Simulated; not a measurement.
# V_O in ZnO (P6_3mc), charge −1

How does the lattice of ZnO (P6_3mc) respond to V_O at charge −1, and which states lie at the filling edge? The model is a cell of 32 host atoms with 1 O taken out.

Method: plane-wave PAW DFT, r2SCAN; relaxation and single points of a defect supercell at fixed charge in a uniform background.

## 1. Set-up

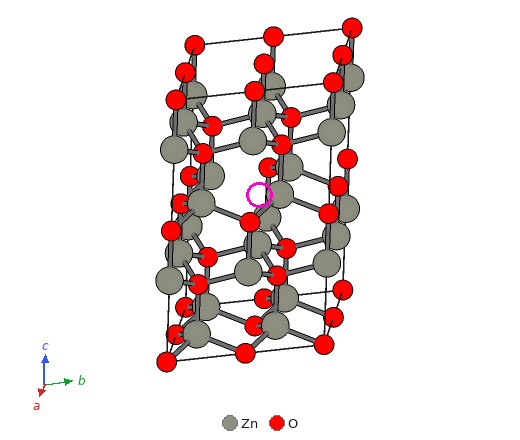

The cell as given, slightly off an axis (zinc grey, oxygen red). A ring marks the centre wherever it is empty. Bonds to atoms that aren't drawn are left out. Some periodic images of atoms are drawn too.

The cell holds 31 atoms: 16 Zn and 15 O. Its edges and angles: a = 6.470 Å, b = 6.470 Å, c = 10.424 Å, α = 90.0°, β = 90.0°, γ = 120.0°. It derives from ZnO (space group P6_3mc). Nearest the centre at fractional (0.333, 0.667, 0.440): Zn6 at 1.97 Å, Zn29 at 1.97 Å, Zn13 at 1.97 Å, Zn9 at 1.98 Å, O4 at 3.21 Å, O27 at 3.21 Å, O11 at 3.21 Å, O8 at 3.21 Å. The cell carries charge −1.

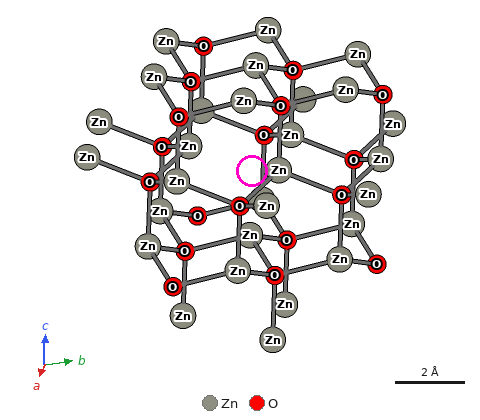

The atoms within 5 Å of the centre. A ring marks the centre wherever it is empty.

The host's dielectric constants go in as inputs: (5.30, 5.30, 5.34) for the electrons alone, (10.07, 10.07, 10.93) with the ions, from a response run on this crystal (DFPT, PBEsol) at that run's own cell.

The cell's shortest repeat is 6.5 Å.

The run is spin-polarised, with the moment locked to 1 μB.

## 2. Relaxing the atoms, r2SCAN

Each atom starts 0.05 Å or so off its site in a random direction: a symmetric start keeps its symmetry, and would miss off-centre moves and Jahn–Teller distortions. Forces are taken at one point at (¼, ¼, ¼). The cell holds 1 electron more than the neutral one, with a uniform background that keeps it neutral on the whole. The electron count is odd, so at least one spin is unpaired; this run locks the moment at 1 μB.

File qm1_M1.relax/input.yaml:

```yaml
crystal:
  lattice:
    - [6.46979099, 0.0, 0.0]
    - [-3.23489549, 5.60300335, 0.0]
    - [0.0, 0.0, 10.424417]
  atoms:
    - { symbol: Zn, position: [0.33333333, 0.16666667, 0.25020876] }
    - { symbol: Zn, position: [0.16666667, 0.33333333, 0.00020876] }
    - { symbol: O, position: [0.33333333, 0.16666667, 0.43994624] }
    - { symbol: O, position: [0.16666667, 0.33333333, 0.18994624] }
    - { symbol: Zn, position: [0.33333333, 0.16666667, 0.75020876] }
    - { symbol: Zn, position: [0.16666667, 0.33333333, 0.50020876] }
    - { symbol: O, position: [0.33333333, 0.16666667, 0.93994624] }
    - { symbol: O, position: [0.16666667, 0.33333333, 0.68994624] }
    - { symbol: Zn, position: [0.33333333, 0.66666667, 0.25020876] }
    - { symbol: Zn, position: [0.16666667, 0.83333333, 0.00020876] }
    - { symbol: O, position: [0.16666667, 0.83333333, 0.18994624] }
    - { symbol: Zn, position: [0.33333333, 0.66666667, 0.75020876] }
    - { symbol: Zn, position: [0.16666667, 0.83333333, 0.50020876] }
    - { symbol: O, position: [0.33333333, 0.66666667, 0.93994624] }
    - { symbol: O, position: [0.16666667, 0.83333333, 0.68994624] }
    - { symbol: Zn, position: [0.83333333, 0.16666667, 0.25020876] }
    - { symbol: Zn, position: [0.66666667, 0.33333333, 0.00020876] }
    - { symbol: O, position: [0.83333333, 0.16666667, 0.43994624] }
    - { symbol: O, position: [0.66666667, 0.33333333, 0.18994624] }
    - { symbol: Zn, position: [0.83333333, 0.16666667, 0.75020876] }
    - { symbol: Zn, position: [0.66666667, 0.33333333, 0.50020876] }
    - { symbol: O, position: [0.83333333, 0.16666667, 0.93994624] }
    - { symbol: O, position: [0.66666667, 0.33333333, 0.68994624] }
    - { symbol: Zn, position: [0.83333333, 0.66666667, 0.25020876] }
    - { symbol: Zn, position: [0.66666667, 0.83333333, 0.00020876] }
    - { symbol: O, position: [0.83333333, 0.66666667, 0.43994624] }
    - { symbol: O, position: [0.66666667, 0.83333333, 0.18994624] }
    - { symbol: Zn, position: [0.83333333, 0.66666667, 0.75020876] }
    - { symbol: Zn, position: [0.66666667, 0.83333333, 0.50020876] }
    - { symbol: O, position: [0.83333333, 0.66666667, 0.93994624] }
    - { symbol: O, position: [0.66666667, 0.83333333, 0.68994624] }
  host:
    repeats: [2, 2, 2]
    atoms:
      - { symbol: Zn, position: [0.66666667, 0.33333333, 0.50041752] }
      - { symbol: Zn, position: [0.33333333, 0.66666667, 0.00041752] }
      - { symbol: O, position: [0.66666667, 0.33333333, 0.87989248] }
      - { symbol: O, position: [0.33333333, 0.66666667, 0.37989248] }
total_charge: -1
basis:
  ecutwfc: 500
  xc_grid: 2
hamiltonian:
  xc: r2scan
  pseudopotentials: { kind: paw, paw: { folder: soft_1 } }
kpoints:
  mp_grid: { grid: [1, 1, 1], shift: [0.25, 0.25, 0.25] }
magnetization:
  spin_polarized: true
  initial_magnetization: 1
  spin_locking: { lock_magnetization: hard }
scf:
  occupations: { method: fixed }
  max_iter: 60
output:
  forces: true
  charged_corrections:
    epsilon: [5.3, 5.3, 5.34]
    static_epsilon: [10.07, 10.07, 10.93]
    defect_position: [0.333333, 0.666667, 0.439946]
relax:
  f_tol: 0.02
  max_steps: 80
  random_displacement: { amplitude: 0.05, seed: 7495 }
checkpoint:
  write: "../qm1_M1.relax.run"
  compress: false
  write_wavefunctions: true
  write_every: 100000
```

Launch:

```sh
$ dft run input.yaml --threads 4 --pin off --max-ram 7536MiB --backend cpu --events-out ev --progress --plain --runs-dir out
```

Numbers of over 12 decimals in the logs are rounded to 6 here.

The log of the run:

```text
[... repeated set-up lines and file paths are left out, and long positions are rounded to six places ...]
Warning: This run holds its total moment fixed (magnetization.spin_locking.lock_magnetization: hard) and mixes its density by anderson or broyden (scf.mixing.algorithm, typed or taken by auto). [...]
Engine: dft, aarch64-unknown-linux-gnu
Pseudopotentials: kind: paw
Pseudopotential: Zn, paw, valence charge 12, recommended cutoff 500 eV (meta_gga), soft_1/Zn.paw
Pseudopotential: O, paw, valence charge 6, recommended cutoff 500 eV (meta_gga), soft_1/O.paw
Functional definition: r2SCAN
  parameter k0 = 0.174
  parameter k1 = 0.065
  parameter a1 = 4.9479
  exchange = r2scan_x(k0 = k0, k1 = k1, a1 = a1)
  correlation = r2scan_c
Crystal: 31 atoms, lattice volume = 377.888 Å³
Basis set: ecut = 500 eV, 9573 PW (Γ), exchange–correlation on 96×96×160 points (8 copies of the dense FFT grid, shifted against one another)
Bands: 173, of which v1, the nominal top of the filled ones, is band 142 counted from 1 (141 counted from 0)
Symmetry: 1 space group operations
k-points: 1
Non-local potential: Zn, projectors of the file, l = 0: 2, l = 1: 2, l = 2: 3, l = 3: 1
Non-local potential: O, projectors of the file, l = 0: 2, l = 1: 2, l = 2: 1
PAW form: soft (Blöchl's): semilocal exchange-correlation on the pseudo side does not see the compensation charge
PAW frozen core: Zn, regenerated for the run's functional (the file was generated under x = pbe(κ = 0.804, μ = 0.219515), c = pbe(β = 0.066725))
PAW frozen core: O, regenerated for the run's functional (the file was generated under x = pbe(κ = 0.804, μ = 0.219515), c = pbe(β = 0.066725))
PAW one-centre angular grid: Zn, 590 points (default); XC on 160 Gauss nodes
PAW one-centre angular grid: O, 302 points (default); XC on 160 Gauss nodes
Initial density: superposition of atomic densities (chi_scale 0.1, normalization cell, long waves kept (reshape's long-wave potential 0.69 eV rms))
Starting moments: Σ|m| = 1 μB on 31 of 31 sites
Initial wavefunctions: pseudopotential atomic-orbital guess
Functional: x = r2scan, c = r2scan; τ floored in thin density (d = 2e-4 eV/Å³)
SCF iter   1: F=—  HF=-61744.493296 eV  |F-HF|=—  |Δ(HF+E_count)|=         —  Δρ=5.52e-2 (↑5.07e-2 ↓5.52e-2)  dr2=2.73e1  dr2_τ=1.18e-1  dr2_m=5.75e-2  M=1.000 μB ∫|m|=1.024 μB  β_m=1.20  ethr=3.10e-3  ⟨swp⟩=5.0  Hψ=1280  notcnv=0  defer=58
preconditioner: auto → Resta (q_TF=auto, 2.600 Å⁻¹)  ε∞=5.9  [insulator: Δε(μ)=0.536 eV  Ē_g=14.450 eV  n_scr=110 (ndim 8)  ℏωp=32.1 eV  f_vac=0.000  ε∞_Penn≈5.9]
spin=Collinear: Resta preconditioning applied to the charge; magnetization (m = ρ↑ − ρ↓) channel mixes plain (no charge-response kernel on spin).
SCF iter   2: F=—  HF=-61740.014321 eV  |F-HF|=—  |Δ(HF+E_count)|=    4.48e0  Δρ=2.78e-2 (↑2.78e-2 ↓2.74e-2)  dr2=9.83e0  dr2_τ=3.78e-2  dr2_m=2.66e-3  M=1.000 μB ∫|m|=1.095 μB  β_m=1.20  ethr=3.10e-3  ⟨swp⟩=2.0  Hψ=645  notcnv=0  defer=52  κ⁻¹=1.0e0(r=1)
SCF iter   3: F=—  HF=-61739.181359 eV  |F-HF|=—  |Δ(HF+E_count)|=   8.33e-1  Δρ=8.81e-3 (↑8.33e-3 ↓8.81e-3)  dr2=1.91e0  dr2_τ=6.01e-3  dr2_m=4.87e-3  M=1.000 μB ∫|m|=1.113 μB  β_m=1.20  ethr=3.10e-3  ⟨swp⟩=2.5  Hψ=559  notcnv=0  defer=57  κ⁻¹=3.0e-2(r=2)
SCF iter   4: F=—  HF=-61738.964143 eV  |F-HF|=—  |Δ(HF+E_count)|=   2.17e-1  Δρ=3.85e-3 (↑3.85e-3 ↓3.82e-3)  dr2=1.59e-1  dr2_τ=1.41e-3  dr2_m=9.26e-3  M=1.000 μB ∫|m|=1.083 μB  β_m=1.20  ethr=6.74e-4  ⟨swp⟩=2.0  Hψ=586  notcnv=0  defer=58  κ⁻¹=1.2e-2(r=3)
SCF iter   5: F=—  HF=-61739.041097 eV  |F-HF|=—  |Δ(HF+E_count)|=   7.70e-2  Δρ=3.01e-3 (↑3.01e-3 ↓2.91e-3)  dr2=9.47e-2  dr2_τ=5.34e-4  dr2_m=2.85e-4  M=1.000 μB ∫|m|=1.077 μB  β_m=1.20  ethr=5.63e-5  ⟨swp⟩=2.0  Hψ=461  notcnv=0  defer=59  κ⁻¹=1.4e-3(r=4)
SCF iter   6: F=—  HF=-61739.072225 eV  |F-HF|=—  |Δ(HF+E_count)|=   3.11e-2  Δρ=1.63e-3 (↑1.58e-3 ↓1.63e-3)  dr2=3.32e-2  dr2_τ=2.53e-4  dr2_m=4.21e-4  M=1.000 μB ∫|m|=1.075 μB  β_m=1.20  ethr=3.34e-5  ⟨swp⟩=3.5  Hψ=553  notcnv=0  defer=59  κ⁻¹=9.7e-4(r=5)
SCF iter   7: F=—  HF=-61739.077953 eV  |F-HF|=—  |Δ(HF+E_count)|=   5.73e-3  Δρ=6.91e-4 (↑6.81e-4 ↓6.91e-4)  dr2=6.48e-3  dr2_τ=5.73e-5  dr2_m=5.70e-5  M=1.000 μB ∫|m|=1.076 μB  β_m=1.20  ethr=1.17e-5  ⟨swp⟩=4.0  Hψ=584  notcnv=0  defer=59  κ⁻¹=2.5e-4(r=6)
SCF iter   8: F=—  HF=-61739.077468 eV  |F-HF|=—  |Δ(HF+E_count)|=   4.85e-4  Δρ=3.18e-4 (↑3.18e-4 ↓3.18e-4)  dr2=1.04e-3  dr2_τ=8.93e-6  dr2_m=1.35e-5  M=1.000 μB ∫|m|=1.077 μB  β_m=1.20  ethr=2.29e-6  ⟨swp⟩=2.0  Hψ=559  notcnv=0  defer=59  κ⁻¹=5.8e-5(r=7)
SCF iter   9: F=—  HF=-61739.077936 eV  |F-HF|=—  |Δ(HF+E_count)|=   4.68e-4  Δρ=2.50e-4 (↑2.50e-4 ↓2.50e-4)  dr2=3.92e-4  dr2_τ=3.24e-6  dr2_m=2.26e-6  M=1.000 μB ∫|m|=1.076 μB  β_m=1.20  ethr=3.68e-7  ⟨swp⟩=2.0  Hψ=547  notcnv=0  defer=59  κ⁻¹=1.2e-5(r=8)
SCF iter  10: F=—  HF=-61739.078940 eV  |F-HF|=—  |Δ(HF+E_count)|=   1.00e-3  Δρ=1.66e-4 (↑1.66e-4 ↓1.66e-4)  dr2=1.72e-4  dr2_τ=1.13e-6  dr2_m=7.38e-7  M=1.000 μB ∫|m|=1.076 μB  β_m=1.20  ethr=1.39e-7  ⟨swp⟩=2.0  Hψ=548  notcnv=0  defer=59  κ⁻¹=5.9e-6(r=8)
SCF iter  11: F=—  HF=-61739.079249 eV  |F-HF|=—  |Δ(HF+E_count)|=   3.09e-4  Δρ=7.50e-5 (↑7.50e-5 ↓7.32e-5)  dr2=5.73e-5  dr2_τ=3.53e-7  dr2_m=1.97e-7  M=1.000 μB ∫|m|=1.076 μB  β_m=1.20  ethr=6.07e-8  ⟨swp⟩=2.0  Hψ=547  notcnv=0  defer=59  κ⁻¹=8.3e-6(r=8)
SCF iter  12: F=—  HF=-61739.079233 eV  |F-HF|=—  |Δ(HF+E_count)|=   1.63e-5  Δρ=2.81e-5 (↑2.81e-5 ↓2.46e-5)  dr2=7.92e-6  dr2_τ=7.07e-8  dr2_m=2.37e-7  M=1.000 μB ∫|m|=1.076 μB  β_m=1.20  ethr=3.53e-9  ⟨swp⟩=3.0  Hψ=1347  notcnv=0  κ⁻¹=2.4e-5(r=8)
SCF iter  13: F=—  HF=-61739.079241 eV  |F-HF|=—  |Δ(HF+E_count)|=   8.15e-6  Δρ=1.62e-5 (↑1.60e-5 ↓1.62e-5)  dr2=1.63e-6  dr2_τ=1.30e-8  dr2_m=3.29e-8  M=1.000 μB ∫|m|=1.076 μB  β_m=1.20  ethr=2.80e-9  ⟨swp⟩=4.0  Hψ=959  notcnv=0  κ⁻¹=1.5e-5(r=8)
SCF iter  14: F=-61739.079245 eV  HF=-61739.079245 eV  |F-HF|=5.43e-7  |Δ(HF+E_count)|=   3.81e-6  Δρ=9.47e-6 (↑9.47e-6 ↓9.38e-6)  dr2=7.27e-7  dr2_τ=4.49e-9  dr2_m=1.50e-8  M=1.000 μB ∫|m|=1.076 μB  ethr=5.76e-10  ⟨swp⟩=3.0  Hψ=890  notcnv=0
SCF 1 converged in 14 iterations: F = -61739.079245 eV  dr2 = 7.27e-7
  greatest PAW one-centre occupation: 0.988 electrons in one spin orbital (limit 2), on the Zn atom at site 24 (counted from 0), in its partial waves of l = 2
relax step   1: F+E_penalty+E_count = -61739.07924540 eV  Δ(F+E_penalty+E_count) = +0.000e0 eV  max|allowed force component| = 1.651e0 eV/Å  Δτ_max = 0.0000 Å  (14 SCF iters, dr2 threshold 1.00e-5 eV, accepted)
[... the SCF cycles and remarks between the steps are left out from here to the last step ...]
[...]
NSCF: frozen V_eff on 1 k-points
the band table was solved once a step of the walk had ended and its energy, with any forces and stress, was formed, with the checks that follow a solve (1512 applications of the Hamiltonian). They found nothing against the state; [...]
iter 1 solved again at ethr=1.46e-11 eV; its pass at ethr=3.10e-3 eV (dr2=4.13e-8 eV) is discarded
SCF iter   1: F=—  HF=-61740.197336 eV  |F-HF|=—  |Δ(HF+E_count)|=         —  Δρ=2.31e-6 (↑2.27e-6 ↓2.31e-6)  dr2=4.13e-8  dr2_τ=3.96e-10  dr2_m=2.48e-10  M=1.000 μB ∫|m|=1.086 μB  β_m=1.20  ethr=1.46e-11  ⟨swp⟩=1.0  Hψ=960  notcnv=0
SCF iter   2: F=-61740.197336 eV  HF=-61740.197336 eV  |F-HF|=4.46e-8  |Δ(HF+E_count)|=   4.74e-8  Δρ=1.69e-6 (↑1.67e-6 ↓1.69e-6)  dr2=2.40e-8  dr2_τ=2.02e-10  dr2_m=1.96e-11  M=1.000 μB ∫|m|=1.086 μB  ethr=1.46e-11  ⟨swp⟩=3.0  Hψ=678  notcnv=0
SCF 7 converged in 2 iterations: F = -61740.197336 eV  dr2 = 2.40e-8
NSCF: frozen V_eff on 1 k-points
the band table was solved once a step of the walk had ended and its energy, with any forces and stress, was formed, with the checks that follow a solve (1138 applications of the Hamiltonian). They found nothing against the state; [...]
SCF converged after 2 iterations
Stability not checked: this state was not tested for a lower state beside it, because the mixer in use, unlike msr1, does not test its closes by its own steps (another_mixer; see scf.mixing.algorithm and scf.lower_state_search)
Magnetization: 1.0000 μB (142.0000 up, 141.0000 down)
Absolute magnetization: 1.1054 μB (∫|ρ↑−ρ↓|, with the PAW one-centre terms)
Spin contamination: 0.0040 ħ² per cell (⟨S²⟩ above its minimum at these occupations)
Per-site moments (μB) at R_I (Å): [(0.0011444, 0.815920), (0.00306487, 0.810333), (0.047778, 0.817916), [... 28 left out ...]
Free energy (F): -61740.197336 eV
Harris-Foulkes:  -61740.197336 eV  (|F-HF|=4.46e-8)
Internal energy: -61740.197336 eV  (E = F + TS)
E sigma→0 (E₀):  -61740.197336 eV
Fermi energy:    9.400807 (↑ 9.400807, ↓ 6.914212) eV
--- Per-component energies (eV) ---
  E_band       = 322.810509
  E_kinetic    = 4871.604609
  E_local      = -35322.316205  (includes V_loc(G=0)·N_el)
  E_nonlocal   = 14078.487073
  E_hartree    = 13305.450074
  E_xc         = -2177.719593
  E_vxc        = -2346.153509  (∫ρ·V_xc dr)
  E_paw        = -33164.768171  (= ΣΔE_a)
  E_vpaw       = -7707.934569  (= ΣTr[D̂ρ^β])
  E_aug_tail   = 0.005101  (compensation charges beyond the density's cutoff)
  E_vtau       = 138.218493  (kinetic-family band-sum trace: ∫τ·v_τ [+ j·A + Jᵃ·Aᵃ] dr)
  E_ewald      = -23327.539238
  E_core_change = -3.400987  (= ΣΔE_core)
  E_smearing   = -0.000000  (= −TS)
  E_closure    = -0.000000  (closes the sum)
  E_deformation_potential = -13.867747  (in the stress; not in F)
  Σ components = -61740.197336   (vs F -61740.197336, Δ=0.00e0)
--- Forces (eV/Å), atoms counted from 1 ---
  atom   1  Zn    -0.00278462    -0.00336089     0.00506484
  atom   2  Zn     0.00141667    -0.00131554    -0.00172349
  atom   3  O      0.00334850    -0.00221087    -0.00353948
  atom   4  O     -0.00113356    -0.00268539    -0.00101684
  atom   5  Zn     0.00216234     0.00434237    -0.00051582
  atom   6  Zn     0.00329852     0.00839144     0.00264948
  atom   7  O      0.00043592    -0.00103851    -0.00064678
  atom   8  O     -0.00410183     0.00025632     0.00296336
  atom   9  Zn     0.00177107    -0.00425480    -0.00451809
  atom  10  Zn    -0.00235197    -0.00173065    -0.00755971
  atom  11  O      0.00067354     0.00160366     0.00210168
  atom  12  Zn     0.00071300     0.00064114    -0.00707054
  atom  13  Zn     0.00540567     0.00428720     0.00082283
  atom  14  O      0.00145667     0.00149501     0.00530630
  atom  15  O     -0.00273556    -0.00338181     0.00449935
  atom  16  Zn    -0.00206335     0.00414347    -0.00052022
  atom  17  Zn     0.00318650     0.00141152     0.00211278
  atom  18  O     -0.00637545    -0.00362839    -0.00126895
  atom  19  O      0.00371903    -0.00194427    -0.00169590
  atom  20  Zn     0.00322432     0.00167365    -0.00587799
  atom  21  Zn     0.00425137    -0.00069740     0.00785985
  atom  22  O     -0.00202834    -0.00187564     0.00410227
  atom  23  O     -0.00426200    -0.00055619    -0.00293700
  atom  24  Zn     0.00156241     0.00245945     0.00052571
  atom  25  Zn    -0.00497156     0.00329876    -0.00518732
  atom  26  O     -0.00291343     0.00015516    -0.00461593
  atom  27  O     -0.00324661    -0.00206320     0.00377029
  atom  28  Zn     0.00535384     0.00056423    -0.00095822
  atom  29  Zn    -0.00293507    -0.00175318     0.00771899
  atom  30  O      0.00131770    -0.00065439     0.00169783
  atom  31  O     -0.00125716    -0.00083415     0.00179705
  max |Σ_I F_I| component: 3.34e-3 eV/Å
--- Charged-cell corrections in eV (Makov–Payne, q = -1.000 e, ε = [10.070, 10.070, 10.930]) ---
  F (periodic)     = -61740.197336  (uncorrected; the corrections below are reported, never added to it)
  E_corr1          = +0.248548  (monopole, q²α_M/2ε̄L, of the cell on which ε is isotropic)
  F Makov-Payne    = -61739.948789  (F + E_corr1; no measured alignment; for a localised charge, not one spread in a band: unchecked)
  no potential alignment in this run, which stands beside a crystal: run the host's input off dft write-host-input, and read the two finished runs by dft place-levels (neither reads a slab, a wire or a sheet, whose cell leaves a vacuum)
--- Band table (eV) ---
  k-point 0 ↑: bands = ["-12.1576", "-11.9548", "-11.9330", "-11.9261", [... 165 left out ...] "16.4966", "16.6325", "16.7922", "17.1983"]
  k-point 0 ↓: bands = ["-12.1341", "-11.9326", "-11.9064", "-11.8935", [... 165 left out ...] "16.5619", "16.7100", "16.8523", "17.2465"]
--- Relaxed structure (6 steps of the walk, 6 accepted, 0 SCFs on fresh bases) ---
  F+E_penalty+E_count = -61740.19733614 eV   max|allowed force component| = 8.364e-3 eV/Å
  atoms:
    - { symbol: Zn, position: [0.332845, 0.163401, 0.252482] }
    - { symbol: Zn, position: [0.162511, 0.331839, 0.001323] }
    - { symbol: O, position: [0.329343, 0.167345, 0.442734] }
    - { symbol: O, position: [0.166919, 0.331696, 0.189749] }
    - { symbol: Zn, position: [0.330791, 0.162649, 0.743154] }
    - { symbol: Zn, position: [0.177169, 0.367563, 0.486386] }
    - { symbol: O, position: [0.328389, 0.162556, 0.936930] }
    - { symbol: O, position: [0.169826, 0.336416, 0.683252] }
    - { symbol: Zn, position: [0.319388, 0.654037, 0.282990] }
    - { symbol: Zn, position: [0.164612, 0.831692, 0.004070] }
    - { symbol: O, position: [0.166156, 0.826509, 0.194031] }
    - { symbol: Zn, position: [0.336340, 0.665001, 0.749370] }
    - { symbol: Zn, position: [0.190895, 0.818376, 0.491288] }
    - { symbol: O, position: [0.329828, 0.664432, 0.939294] }
    - { symbol: O, position: [0.167927, 0.828915, 0.685765] }
    - { symbol: Zn, position: [0.832367, 0.161074, 0.254629] }
    - { symbol: Zn, position: [0.662698, 0.331570, -0.002321] }
    - { symbol: O, position: [0.833916, 0.164963, 0.443246] }
    - { symbol: O, position: [0.665104, 0.330194, 0.188369] }
    - { symbol: Zn, position: [0.836974, 0.164320, 0.744099] }
    - { symbol: Zn, position: [0.668025, 0.334087, 0.497867] }
    - { symbol: O, position: [0.829698, 0.162199, 0.937884] }
    - { symbol: O, position: [0.667408, 0.333081, 0.691783] }
    - { symbol: Zn, position: [0.829581, 0.662100, 0.254565] }
    - { symbol: Zn, position: [0.660225, 0.830971, 0.005285] }
    - { symbol: O, position: [0.835172, 0.674586, 0.444775] }
    - { symbol: O, position: [0.649614, 0.820845, 0.195630] }
    - { symbol: Zn, position: [0.837034, 0.667258, 0.746974] }
    - { symbol: Zn, position: [0.633047, 0.825750, 0.494407] }
    - { symbol: O, position: [0.831891, 0.667592, 0.940440] }
    - { symbol: O, position: [0.667103, 0.830332, 0.689360] }
```

The job ended after 96 s (4 threads of Arm Neoverse V1, shared host; peak memory 1.4 GiB).

(Part 1 of 2 ends here.)

[Logs are printed without paths, hosts, clocks, repeated set-up lines and the standing remarks that a program may print on its own settings, such as how far it seeks lower states.]

[Hosts, paths, dates, database ids (printed as entryN), source tags and the programs' standing remarks are cut or masked in the printed files.]

[A defect's name tells the site on which it was built; relaxed atoms can leave that site.]

[For some hosts the program warned that the k-mesh of the response run may be too coarse for force constants and the static dielectric constant; such warnings are not shown here.]
